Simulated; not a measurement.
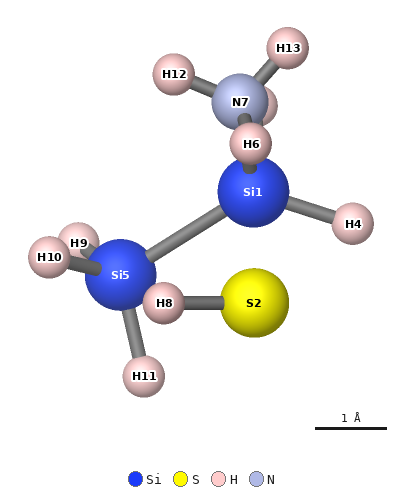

*The structure as given in the input (ball-and-stick view, seen at a tilt; atoms are numbered from 1 in the order of the input).*

Bond lengths as drawn: H–N 0.98 to 1.02 Å, H–S 1.36 Å, H–Si 1.48 to 1.54 Å, N–Si 1.96 Å and Si–Si 2.32 Å.

# Geometry relaxation, with input and output: Si₂NH₉S (part 1 of 3)

The run: geometry relaxation of Si₂NH₉S. Method and program: RKS PBE0-D4/def2-TZVP.

The geometry is a transition state displaced along its imaginary mode. The reaction was set up to form Si1–N7 and S2–H6 and to break Si1–S2 and H6–N7 (atoms counted from 1 in the order of the input); sticks are drawn by distance alone. Figures and captions count atoms from 1; the log counts them from 0 in places.

What the program printed
```
Functional definition: PBE0
  name "PBE0"
  cite "Adamo & Barone, J. Chem. Phys. 110, 6158 (1999) doi:10.1063/1.478522"
  cite "Perdew, Burke & Ernzerhof, Phys. Rev. Lett. 77, 3865 (1996) doi:10.1103/PhysRevLett.77.3865"
  parent pbe
  parameter a = 0.25
  parameter kappa = 0.804
  parameter beta = 0.06672455060314922
  exchange = (1 - a)*pbe_x(kappa = kappa, mu = beta*pi^2/3) + a*exact_x
  correlation = pbe_c(beta = beta)
1358 factors; their error is unknown
mean field evaluation 1: about -28211.6709 eV, gradient 4.8e1 eV
mean field evaluation 2: about -28209.7700 eV, gradient 5.6e1 eV
mean field evaluation 4: about -28216.1469 eV, gradient 2.3e0 eV
mean field evaluation 8: about -28216.1613 eV, gradient 1.5e-1 eV
mean field evaluation 16: about -28216.2461 eV, gradient 2.8e-4 eV
mean field -28216.24606952 eV, -1036.9279173965 hartree, gradient 4.3e-5 eV, S^2 0.000000; 0 other end points of the search recorded, 0 dependent functions left out
the calculation of the forces begins
reference -28216.24610513 eV, -1036.9279187049 hartree; 30, 30 occupied and 166, 166 virtual orbitals, 1358 factors
relax step   1: F+E_penalty+E_count = -28216.53247370 eV  Δ(F+E_penalty+E_count) = +0.000e0 eV  max|allowed force component| = 1.738e0 eV/Å  Δτ_max = 0.0000 Å  (28 SCF iters, accepted)
these checks for a lower state are left out or cut short: starts, cluster_reference, orbital_swaps, neighbouring_geometries, increment
1358 factors; their error is unknown
mean field -28216.31326677 eV, -1036.9303868496 hartree, gradient 1.4e-5 eV, S^2 0.000000; 0 other end points of the search recorded, 0 dependent functions left out
[... from here on the field's lines of each further geometry are left out, up to the last ...]
relax step   2: F+E_penalty+E_count = -28216.59831867 eV  Δ(F+E_penalty+E_count) = -6.584e-2 eV  max|allowed force component| = 4.332e-1 eV/Å  Δτ_max = 0.1116 Å  (29 SCF iters, accepted)
relax step   3: F+E_penalty+E_count = -28216.60386931 eV  Δ(F+E_penalty+E_count) = -5.551e-3 eV  max|allowed force component| = 5.195e-1 eV/Å  Δτ_max = 0.0847 Å  (30 SCF iters, accepted)
relax step   4: F+E_penalty+E_count = -28216.62019254 eV  Δ(F+E_penalty+E_count) = -1.632e-2 eV  max|allowed force component| = 2.468e-1 eV/Å  Δτ_max = 0.0461 Å  (31 SCF iters, accepted)
relax step   5: F+E_penalty+E_count = -28216.62579451 eV  Δ(F+E_penalty+E_count) = -5.602e-3 eV  max|allowed force component| = 2.000e-1 eV/Å  Δτ_max = 0.0295 Å  (31 SCF iters, accepted)
relax step   6: F+E_penalty+E_count = -28216.61915266 eV  Δ(F+E_penalty+E_count) = +6.642e-3 eV  max|allowed force component| = 3.556e-1 eV/Å  Δτ_max = 0.1946 Å  (30 SCF iters, rejected (line search))
relax step   7: F+E_penalty+E_count = -28216.63535452 eV  Δ(F+E_penalty+E_count) = -9.560e-3 eV  max|allowed force component| = 4.039e-2 eV/Å  Δτ_max = 0.0973 Å  (30 SCF iters, accepted)
relax step   8: F+E_penalty+E_count = -28216.63531320 eV  Δ(F+E_penalty+E_count) = +4.132e-5 eV  max|allowed force component| = 9.901e-2 eV/Å  Δτ_max = 0.0694 Å  (30 SCF iters, rejected (line search))
relax step   9: F+E_penalty+E_count = -28216.63667407 eV  Δ(F+E_penalty+E_count) = -1.320e-3 eV  max|allowed force component| = 2.919e-2 eV/Å  Δτ_max = 0.0347 Å  (31 SCF iters, accepted)
relax step  10: F+E_penalty+E_count = -28216.63750172 eV  Δ(F+E_penalty+E_count) = -8.277e-4 eV  max|allowed force component| = 4.104e-2 eV/Å  Δτ_max = 0.0488 Å  (30 SCF iters, accepted)
relax step  11: F+E_penalty+E_count = -28216.63781292 eV  Δ(F+E_penalty+E_count) = -3.112e-4 eV  max|allowed force component| = 5.517e-2 eV/Å  Δτ_max = 0.0274 Å  (31 SCF iters, accepted)
relax step  12: F+E_penalty+E_count = -28216.63863170 eV  Δ(F+E_penalty+E_count) = -8.188e-4 eV  max|allowed force component| = 3.818e-2 eV/Å  Δτ_max = 0.0134 Å  (31 SCF iters, accepted)
relax step  13: F+E_penalty+E_count = -28216.64017634 eV  Δ(F+E_penalty+E_count) = -1.545e-3 eV  max|allowed force component| = 3.651e-2 eV/Å  Δτ_max = 0.0556 Å  (30 SCF iters, accepted)
relax step  14: F+E_penalty+E_count = -28216.64085756 eV  Δ(F+E_penalty+E_count) = -6.812e-4 eV  max|allowed force component| = 3.290e-1 eV/Å  Δτ_max = 0.1659 Å  (28 SCF iters, accepted)
relax step  15: F+E_penalty+E_count = -28216.64551997 eV  Δ(F+E_penalty+E_count) = -4.662e-3 eV  max|allowed force component| = 2.538e-1 eV/Å  Δτ_max = 0.0200 Å  (31 SCF iters, accepted)
relax step  16: F+E_penalty+E_count = -28216.67196983 eV  Δ(F+E_penalty+E_count) = -2.645e-2 eV  max|allowed force component| = 2.864e-1 eV/Å  Δτ_max = 0.2000 Å  (29 SCF iters, accepted)
relax step  17: F+E_penalty+E_count = -28216.70975480 eV  Δ(F+E_penalty+E_count) = -3.778e-2 eV  max|allowed force component| = 4.295e-1 eV/Å  Δτ_max = 0.1522 Å  (29 SCF iters, accepted)
relax step  18: F+E_penalty+E_count = -28216.77649549 eV  Δ(F+E_penalty+E_count) = -6.674e-2 eV  max|allowed force component| = 5.554e-1 eV/Å  Δτ_max = 0.1790 Å  (30 SCF iters, accepted)
relax step  19: F+E_penalty+E_count = -28216.87459304 eV  Δ(F+E_penalty+E_count) = -9.810e-2 eV  max|allowed force component| = 6.834e-1 eV/Å  Δτ_max = 0.1945 Å  (30 SCF iters, accepted)
relax step  20: F+E_penalty+E_count = -28216.98827619 eV  Δ(F+E_penalty+E_count) = -1.137e-1 eV  max|allowed force component| = 7.754e-1 eV/Å  Δτ_max = 0.1940 Å  (29 SCF iters, accepted)
relax step  21: F+E_penalty+E_count = -28217.12804774 eV  Δ(F+E_penalty+E_count) = -1.398e-1 eV  max|allowed force component| = 7.762e-1 eV/Å  Δτ_max = 0.1992 Å  (29 SCF iters, accepted)
relax step  22: F+E_penalty+E_count = -28217.26061172 eV  Δ(F+E_penalty+E_count) = -1.326e-1 eV  max|allowed force component| = 4.394e-1 eV/Å  Δτ_max = 0.1985 Å  (29 SCF iters, accepted)
relax step  23: F+E_penalty+E_count = -28217.34216839 eV  Δ(F+E_penalty+E_count) = -8.156e-2 eV  max|allowed force component| = 3.988e-1 eV/Å  Δτ_max = 0.1951 Å  (29 SCF iters, accepted)
relax step  24: F+E_penalty+E_count = -28217.37870263 eV  Δ(F+E_penalty+E_count) = -3.653e-2 eV  max|allowed force component| = 3.331e-1 eV/Å  Δτ_max = 0.1946 Å  (29 SCF iters, accepted)
relax step  25: F+E_penalty+E_count = -28217.38746033 eV  Δ(F+E_penalty+E_count) = -8.758e-3 eV  max|allowed force component| = 2.776e-1 eV/Å  Δτ_max = 0.1654 Å  (29 SCF iters, accepted)
relax step  26: F+E_penalty+E_count = -28217.39355494 eV  Δ(F+E_penalty+E_count) = -6.095e-3 eV  max|allowed force component| = 2.014e-1 eV/Å  Δτ_max = 0.1032 Å  (30 SCF iters, accepted)
relax step  27: F+E_penalty+E_count = -28217.39907443 eV  Δ(F+E_penalty+E_count) = -5.519e-3 eV  max|allowed force component| = 2.242e-2 eV/Å  Δτ_max = 0.0673 Å  (29 SCF iters, accepted)
relax step  28: F+E_penalty+E_count = -28217.39950360 eV  Δ(F+E_penalty+E_count) = -4.292e-4 eV  max|allowed force component| = 3.016e-2 eV/Å  Δτ_max = 0.0251 Å  (31 SCF iters, accepted)
relax step  29: F+E_penalty+E_count = -28217.39985487 eV  Δ(F+E_penalty+E_count) = -3.513e-4 eV  max|allowed force component| = 1.291e-2 eV/Å  Δτ_max = 0.0187 Å  (31 SCF iters, accepted)
relax step  30: F+E_penalty+E_count = -28217.39991048 eV  Δ(F+E_penalty+E_count) = -5.561e-5 eV  max|allowed force component| = 3.108e-3 eV/Å  Δτ_max = 0.0103 Å  (31 SCF iters, accepted)
relax step  31: F+E_penalty+E_count = -28217.39996401 eV  Δ(F+E_penalty+E_count) = -5.353e-5 eV  max|allowed force component| = 1.801e-2 eV/Å  Δτ_max = 0.0235 Å  (31 SCF iters, accepted)
relax step  32: F+E_penalty+E_count = -28217.39997857 eV  Δ(F+E_penalty+E_count) = -1.457e-5 eV  max|allowed force component| = 1.126e-2 eV/Å  Δτ_max = 0.0069 Å  (32 SCF iters, accepted)
relax step  33: F+E_penalty+E_count = -28217.39999166 eV  Δ(F+E_penalty+E_count) = -1.308e-5 eV  max|allowed force component| = 1.085e-2 eV/Å  Δτ_max = 0.0120 Å  (31 SCF iters, accepted)
relax step  34: F+E_penalty+E_count = -28217.39999897 eV  Δ(F+E_penalty+E_count) = -7.306e-6 eV  max|allowed force component| = 5.411e-3 eV/Å  Δτ_max = 0.0020 Å  (22 SCF iters, accepted)
the calculation of the forces begins
reference -28217.14553306 eV, -1036.9609720719 hartree; 30, 30 occupied and 166, 166 virtual orbitals, 1358 factors
relax step  35: F+E_penalty+E_count = -28217.40000321 eV  Δ(F+E_penalty+E_count) = -4.243e-6 eV  max|allowed force component| = 4.393e-4 eV/Å  Δτ_max = 0.0018 Å  (22 SCF iters, accepted)
1358 factors; their error is unknown
mean field evaluation 256: about -28217.1455 eV, gradient 1.3e-5 eV
```

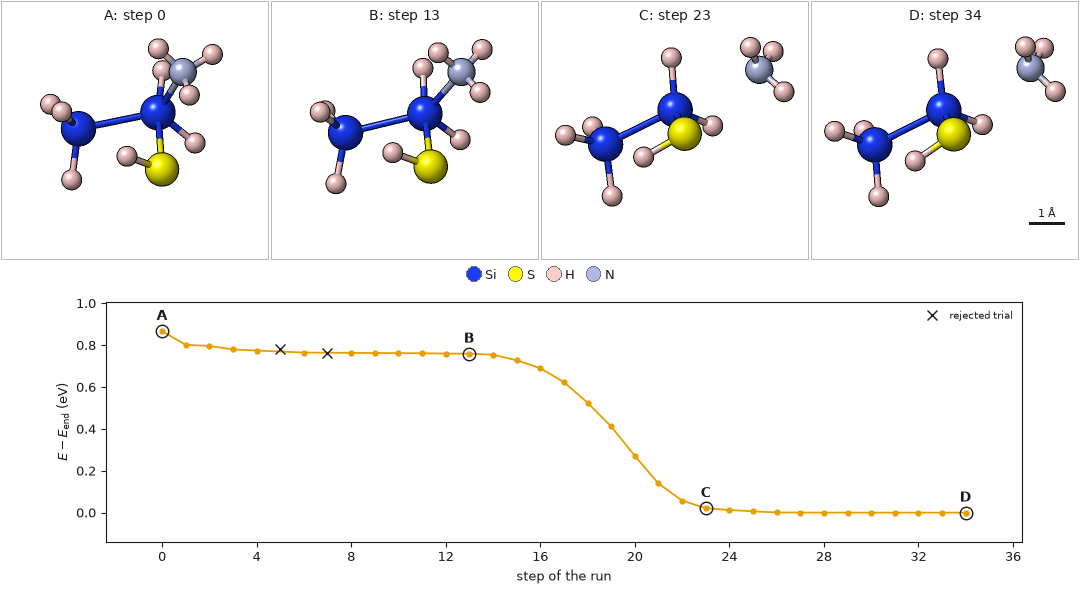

*Frames of the relaxation (ball-and-stick view, seen at a tilt) above the curves, on which the letters mark them (the first geometry is step 0 here and step 1 in the log).*

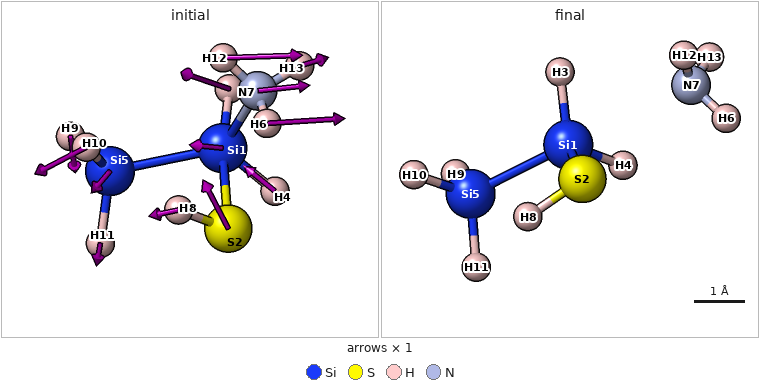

*Before (left) and after (right) the relaxation, at one scale (ball-and-stick view, seen at a tilt). The pink arrows give the displacements, at true length.*

The energy falls by 0.868 eV in 34 geometry steps. The largest force component goes from 1.7 to 0.00044 eV/Å. The line search rejected the trial steps at points 5, 7 (counted from 0) and went back. The atom that moves furthest after the best rigid fit is H12 (1.73 Å). By element the largest moves are H 1.73 Å, S 1.26 Å, N 1.09 Å, Si 0.82 Å. Distances before and after: Si1–N7 1.958 → 2.966 Å, Si1–S2 2.509 → 2.146 Å, Si1–H3 1.536 → 1.485 Å, H6–N7 0.984 → 1.013 Å. Bonds break: Si1–N7 (1.96 → 2.97 Å). Among the angles that change: S2–Si1–H3 166.4° → 112.1°, S2–Si1–H4 82.3° → 112.1°, S2–Si1–Si5 84.8° → 106.5°. (Atoms are counted from 1 in the order of the input.)

```
mean field -28217.14549544 eV, -1036.9609706893 hartree, gradient 1.3e-5 eV, S^2 0.000000; 1 other end points of the search recorded, 0 dependent functions left out
the calculation of the forces begins
reference -28217.14553306 eV, -1036.9609720719 hartree; 30, 30 occupied and 166, 166 virtual orbitals, 1358 factors
Total energy: -28217.40004083 eV, -1036.9703250599 hartree
Atom 0 at    -0.154264     0.228029     0.222822 Å, force     0.000223     0.000016     0.000439 eV/Å
Atom 1 at     1.302864    -1.180492    -0.482603 Å, force     0.000160     0.000038    -0.000121 eV/Å
Atom 2 at    -0.222921     1.437449    -0.635557 Å, force    -0.000083     0.000076    -0.000076 eV/Å
Atom 3 at    -1.504654    -0.377518     0.341083 Å, force    -0.000059    -0.000013    -0.000065 eV/Å
Atom 4 at     0.541599     0.888403     2.362883 Å, force    -0.000187    -0.000167    -0.000110 eV/Å
Atom 5 at    -1.125022    -1.666058    -2.561297 Å, force    -0.000071     0.000165     0.000215 eV/Å
Atom 6 at    -0.944350    -0.672098    -2.490488 Å, force    -0.000181    -0.000305    -0.000422 eV/Å
Atom 7 at     2.075522    -1.135606     0.616479 Å, force    -0.000023     0.000144     0.000007 eV/Å
Atom 8 at    -0.400248     1.874474     2.963363 Å, force     0.000119    -0.000133    -0.000060 eV/Å
Atom 9 at     1.893444     1.512388     2.303073 Å, force    -0.000039    -0.000087    -0.000084 eV/Å
Atom 10 at     0.624422    -0.289629     3.271633 Å, force    -0.000040     0.000156     0.000068 eV/Å
Atom 11 at    -0.277260    -0.431683    -3.213533 Å, force     0.000012    -0.000095     0.000187 eV/Å
Atom 12 at    -1.809031    -0.187858    -2.697856 Å, force     0.000169     0.000205     0.000022 eV/Å
Dipole moment:    -0.262871    -0.042934    -0.425961 e Å
```

Trajectory as extended XYZ (Å, eV, eV/Å), 35 frames, from step=1 to step=35
```
13
Properties=species:S:1:pos:R:3:forces:R:3 step=1 energy=-28216.53247
Si   -0.9165   -0.0553    0.1101   -0.0521  -0.0349  -0.2428
S     0.6380   -2.0242    0.1477    0.2995   0.1152   0.0023
H    -1.8456    1.1060   -0.2746    0.0864  -0.0541   0.0412
H    -1.9330   -1.1048    0.3735   -0.0155   0.0399   0.0867
Si    0.5444    0.8591    1.6700   -0.0761  -0.0188  -0.0135
H     0.1367   -0.9404   -1.7948    1.1417  -1.7380  -0.1739
N    -0.3549   -0.0883   -1.7652   -1.0425   1.6314  -0.0578
H     1.8782   -1.4783    0.0347   -0.3665  -0.0967   0.0417
H     0.1595    2.2067    2.1837   -0.0102   0.0106   0.0134
H     1.8360    1.0161    0.9430    0.0452   0.0170   0.0206
H     0.7058   -0.0891    2.7940    0.0481   0.0260   0.0790
H     0.2697    0.6873   -1.9795   -0.0903  -0.0708  -0.0013
H    -1.1183   -0.0949   -2.4425    0.0324   0.1731   0.2047
13
Properties=species:S:1:pos:R:3:forces:R:3 step=2 energy=-28216.59832
Si   -0.8855   -0.0840    0.0910   -0.0234  -0.2665   0.0644
S     0.6350   -2.0638    0.1489    0.2010   0.4332  -0.1346
H    -1.7965    1.0911   -0.2754    0.0423   0.0120  -0.0422
H    -1.9185   -1.1056    0.4015   -0.0753   0.0910   0.0215
Si    0.5397    0.8513    1.6812    0.0102   0.0097   0.0166
H     0.1240   -0.9902   -1.8939    0.2187  -0.2497  -0.0589
N    -0.3560   -0.0960   -1.7939   -0.3178   0.1528  -0.0374
H     1.8199   -1.4079    0.0711   -0.2194  -0.2072   0.0214
H     0.1409    2.1994    2.1855   -0.0409  -0.0042  -0.0334
H     1.8421    1.0251    0.9746    0.0489   0.0135   0.0161
H     0.7280   -0.0599    2.8349    0.0093  -0.0097   0.0077
H     0.2819    0.6692   -1.9981   -0.0005  -0.0294  -0.0144
H    -1.1550   -0.0287   -2.4274    0.1468   0.0547   0.1732
13
Properties=species:S:1:pos:R:3:forces:R:3 step=3 energy=-28216.60387
Si   -0.8829   -0.1081    0.0938    0.2722   0.0106   0.0690
S     0.6683   -2.0250    0.1049    0.0860  -0.0140   0.0408
H    -1.7413    1.0987   -0.2933   -0.0386   0.0226  -0.0100
H    -1.9806   -1.0568    0.4320    0.1430  -0.0454  -0.0242
Si    0.5353    0.8394    1.6899   -0.0487   0.0710   0.0517
H     0.0959   -1.0416   -1.9407   -0.1750   0.5195   0.0882
N    -0.3622   -0.1191   -1.7933   -0.1863  -0.4716  -0.3193
H     1.8681   -1.3981    0.0495   -0.2882  -0.0512   0.0045
H     0.0901    2.1838    2.1686    0.0024  -0.0163   0.0022
H     1.8544    1.0391    1.0164   -0.0201  -0.0029  -0.0087
H     0.7344   -0.0515    2.8602   -0.0082  -0.0055  -0.0125
H     0.2971    0.6296   -1.9882    0.0321  -0.0186   0.0029
H    -1.1765    0.0093   -2.3999    0.2294   0.0018   0.1156
13
Properties=species:S:1:pos:R:3:forces:R:3 step=4 energy=-28216.62019
Si   -0.8672   -0.1074    0.0934    0.1088  -0.1129   0.0750
S     0.6468   -2.0407    0.1122    0.1084   0.1395   0.0036
H    -1.7406    1.0910   -0.2907   -0.0232   0.0231  -0.0028
H    -1.9412   -1.0804    0.4279    0.0119   0.0270   0.0008
Si    0.5356    0.8501    1.6958   -0.0105   0.0265   0.0173
H     0.0922   -1.0316   -1.9440   -0.0643   0.2468   0.0208
N    -0.3629   -0.1166   -1.7989   -0.0864  -0.2430  -0.1849
H     1.8330   -1.3943    0.0509   -0.1762  -0.0972   0.0051
H     0.0978    2.1946    2.1783   -0.0135  -0.0176  -0.0106
H     1.8517    1.0429    1.0153    0.0084   0.0082   0.0112
H     0.7307   -0.0488    2.8601    0.0032   0.0002   0.0011
H     0.2980    0.6303   -1.9956    0.0255  -0.0125  -0.0056
H    -1.1737    0.0107   -2.4047    0.1078   0.0119   0.0690
```

Time and hardware: the PBE0-D4/def2-TZVP run behind this (13 atoms in its input) needed 43 s of wall time on 8 threads of Intel Xeon 6975P-C. The command was `dft run in.yaml --threads 8 --pin off --events-out ev --progress --plain --max-ram 19148MiB`. The host was shared, so the time is rough. The program was a development build.
